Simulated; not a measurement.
**H₂Cl (doublet): one geometry, many settings at distance Cl1–H2 along a hydrogen transfer = 1.786 Å**

Aim: run H₂Cl (doublet) at one geometry under a spread of methods and options, and see what each costs and gives.

Method: the settings change from run to run; program: unnamed code, Gaussian basis.

10 further runs of the same task are left out: 2 for a mislabelled method, 7 that didn't finish, 1 set aside as unsound or not needed.

## (1) What is computed

The geometry derives from fragments relaxed apart (PBE0/def2-TZVP) and kept rigid, so it is no stationary point. A hydrogen atom is moved between rigid fragments.

3 atoms, charge 0, spin multiplicity 2.

Atoms are counted from 1 here; the program's logs count them from 0.

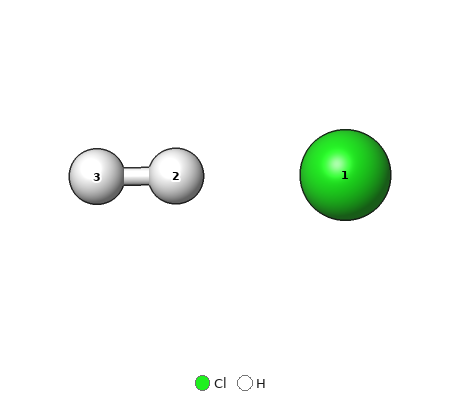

The geometry (chlorine green, hydrogen white); atoms are numbered from 1 in the order of the file.

## (2) NEVPT2(3,4)/6-31++G**

in.yaml reads:

```yaml
crystal:
  periodic: [false, false, false]
  atoms:
    - {symbol: Cl, position_ang: [0.000000, 0.000000, -1.467333]}
    - {symbol: H, position_ang: [0.000000, 0.000000, 0.318667]}
    - {symbol: H, position_ang: [0.000000, 0.000000, 1.148667]}
basis:
  gaussian: {orbitals: "6-31++G**"}
magnetization: {spin_polarized: false, initial_magnetization: 1}
correlation: {method: sc_nevpt2, electrons: all, active_space: {window: {electrons: 3, orbitals: 4}}}
```

Launch:

```
$ dft run in.yaml --threads 1 --pin off --events-out ev --progress --plain --max-ram 2393MiB
```

The log of the run:

```text
Functional definition: HF
  name "HF"
  cite "Fock, Z. Phys. 61, 126 (1930) doi:10.1007/BF01340294"
  parent pbe
  exchange = exact_x
  correlation = 0
305 factors; integrals over basis functions are off by at most 1.6e-3 eV
mean field evaluation 1: about -12531.3976 eV, gradient 7.8e0 eV
mean field evaluation 2: about -12531.4018 eV, gradient 7.8e0 eV
mean field evaluation 4: about -12532.1497 eV, gradient 1.6e0 eV
mean field evaluation 8: about -12532.2206 eV, gradient 1.6e-1 eV
mean field evaluation 16: about -12531.7345 eV, gradient 7.0e-2 eV
mean field evaluation 32: about -12532.2208 eV, gradient 4.4e-2 eV
mean field evaluation 64: about -12531.7345 eV, gradient 2.3e-6 eV
mean field -12532.22084568 eV, -460.5506214342 hartree, gradient 2.3e-6 eV, S^2 0.750000; 9 other end points of the search recorded, 0 dependent functions left out
reference -12532.22084568 eV, -460.5506214342 hartree; 10, 9 occupied and 25, 26 virtual orbitals, 305 factors
state -12533.02155169 eV, -460.5800468373 hartree
state -12533.02155169 eV, -460.5800468373 hartree; corrected -12536.64265557 eV, -460.7131199508 hartree
Total energy: -12536.64265557 eV, -460.7131199508 hartree
```

Wall time 0.84 s (1 thread of Arm Neoverse V1, shared host).

From the report: 24 determinants; active occupations 1.96, 1.00, 0.03, 0.01.

## (3) CASCI(1,3)/def2-mTZVP

in.yaml reads:

```yaml
crystal:
  periodic: [false, false, false]
  atoms:
    - {symbol: Cl, position_ang: [0.000000, 0.000000, -1.467333]}
    - {symbol: H, position_ang: [0.000000, 0.000000, 0.318667]}
    - {symbol: H, position_ang: [0.000000, 0.000000, 1.148667]}
basis:
  gaussian: {orbitals: def2-mTZVP, fitting: {mean_field: def2-universal-jkfit}}
magnetization: {spin_polarized: false, initial_magnetization: 1}
correlation: {active_space: {window: {electrons: 1, orbitals: 3}, fixed_orbitals: true}}
```

Launched as before.

The log of the run:

```text
Functional definition: HF
  name "HF"
  cite "Fock, Z. Phys. 61, 126 (1930) doi:10.1007/BF01340294"
  parent pbe
  exchange = exact_x
  correlation = 0
164 factors; integrals over basis functions are off by at most 4.6e-1 eV
mean field evaluation 1: about -12531.9479 eV, gradient 8.2e0 eV
mean field evaluation 2: about -12532.6039 eV, gradient 5.1e0 eV
mean field evaluation 4: about -12532.8085 eV, gradient 7.9e-1 eV
mean field evaluation 8: about -12532.2302 eV, gradient 4.6e0 eV
mean field evaluation 16: about -12532.8143 eV, gradient 1.9e-1 eV
mean field evaluation 32: about -12532.8211 eV, gradient 2.6e-6 eV
mean field -12532.82112152 eV, -460.5726811645 hartree, gradient 2.6e-6 eV, S^2 0.750000; 7 other end points of the search recorded, 0 dependent functions left out
reference -12532.82112152 eV, -460.5726811645 hartree; 10, 9 occupied and 18, 19 virtual orbitals, 164 factors
state -12532.82112152 eV, -460.5726811645 hartree
Total energy: -12532.82112152 eV, -460.5726811645 hartree
```

It took 0.18 s on 1 thread of Arm Neoverse V1, shared host.

From the report: 3 determinants; active occupations 1.00, 0.00, 0.00. With so small a space the active step adds no correlation: the energy is the mean field's.

## (4) MP2 on ROHF/def2-mTZVP

in.yaml reads:

```yaml
crystal:
  periodic: [false, false, false]
  atoms:
    - {symbol: Cl, position_ang: [0.000000, 0.000000, -1.467333]}
    - {symbol: H, position_ang: [0.000000, 0.000000, 0.318667]}
    - {symbol: H, position_ang: [0.000000, 0.000000, 1.148667]}
basis:
  gaussian: {orbitals: def2-mTZVP, point_charges: [{charge: -0.50, position_ang: [4.239, 0.510, -0.576]}]}
magnetization: {spin_polarized: false, initial_magnetization: 1}
correlation: {method: mp2, electrons: all}
scf: {lower_state_search: off}
output: {forces: true}
```

Same command.

The log of the run:

```text
Functional definition: HF
  name "HF"
  cite "Fock, Z. Phys. 61, 126 (1930) doi:10.1007/BF01340294"
  parent pbe
  exchange = exact_x
  correlation = 0
these checks for a lower state are left out or cut short: starts, cluster_reference, orbital_swaps, neighbouring_geometries, increment
259 factors; integrals over basis functions are off by at most 9.2e-4 eV
mean field evaluation 1: about -12531.9292 eV, gradient 8.3e0 eV
mean field evaluation 2: about -12531.9289 eV, gradient 8.3e0 eV
mean field evaluation 4: about -12532.7296 eV, gradient 1.7e0 eV
mean field evaluation 8: about -12532.8054 eV, gradient 9.4e-4 eV
mean field -12532.80540591 eV, -460.5721036265 hartree, gradient 3.8e-6 eV, S^2 0.750000; 0 other end points of the search recorded, 0 dependent functions left out
reference -12532.80540591 eV, -460.5721036265 hartree; 10, 9 occupied and 18, 19 virtual orbitals, 259 factors
second order -4.58618978 eV of doubles, -0.09531024 eV of singles
the calculation of the forces begins
Total energy: -12537.48690592 eV, -460.7441455789 hartree
Atom 0 at     0.000000     0.000000    -1.467333 Å, force    -0.037576    -0.004521    -0.651393 eV/Å
Atom 1 at     0.000000     0.000000     0.318667 Å, force     0.008278     0.000996     2.285777 eV/Å
Atom 2 at     0.000000     0.000000     1.148667 Å, force     0.021353     0.002569    -1.652720 eV/Å
Dipole moment:     0.025560     0.003075     0.169137 e Å
Checks for a lower state left out: starts, cluster_reference, orbital_swaps, neighbouring_geometries, increment
```

It took 0.21 s on 1 thread of Arm Neoverse V1, shared host.

## (5) The runs in one table

| level | correlated | functions | energy (eV) | time |
| --- | --- | --- | --- | --- |
| NEVPT2(3,4)/6-31++G** | all | 35 | -12536.6427 | 0.84 s |
| CASCI(1,3)/def2-mTZVP |  | 28 | -12532.8211 | 0.18 s |
| MP2 on ROHF/def2-mTZVP (beside a point charge) | all | 28 | -12537.4869 | 0.21 s |

## (6) Outcome

| quantity | value |
| --- | --- |
| runs | 3 |
| quickest | CASCI(1,3)/def2-mTZVP, 0.18 s |
| slowest | NEVPT2(3,4)/6-31++G**, 0.84 s |

In words: Total energies in different bases, with other cores or another treatment of relativity can't be set against each other. NEVPT2(3,4)/6-31++G** took 5 times as long as CASCI(1,3)/def2-mTZVP; the jobs differ in more than the method.
